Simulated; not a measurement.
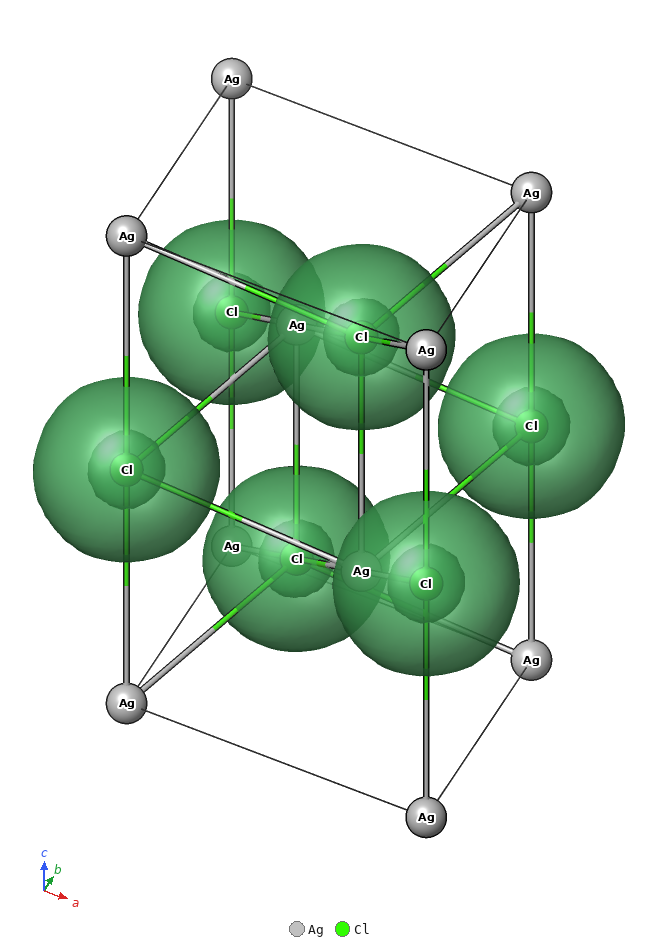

The picture shows: AgCl. Isosurface of the electron localisation function at 0.75 (green), seen at an oblique angle. Core shells and regions of very low density are left out. Sticks mark near contacts.

Space group R-3m; a structure from a database of computed crystals, not necessarily the ambient phase; changed on purpose from its base cell (equal xy, yz and zx shear strains of -1 %, PAW files).

These are results of an electronic-structure code, DFT, PBE, PAW with the program's default frozen-core files, scalar-relativistic, not measurements.

Core electrons are frozen (PAW), and the valence fields are smoothed inside the atomic spheres.

**What do the ELF domains correspond to?**

At this value the surface marks out three regions wrapped around Cl (the valence shell of each), counted in one cell of 6 atoms. Regions shared between cells count once. Along the contacts the grid gives the following. Ag–Cl (2.94 Å): the ELF peaks at about 0.85 in the valence shell of Cl, 0.8 Å from its nucleus, and drops to about 0.10 between the two atoms: no shared electron pair shows on this line.

**Does the calculation give a band gap?**

It is gapped, with a Kohn–Sham gap of 0.58 eV on the k-point mesh, an upper bound to the gap of this method.

Run time: the run behind this (2 atoms in its input) took 2.7 s of wall time on one thread of Intel Xeon 6975P-C (Granite Rapids), with a peak memory of 0.44 GiB. Launch command: `dft run input.yaml --threads 1 --pin off --max-ram 3072MiB --backend cpu --events-out ev --progress --plain --runs-dir out`. The host was shared with other jobs. The program was a development build.
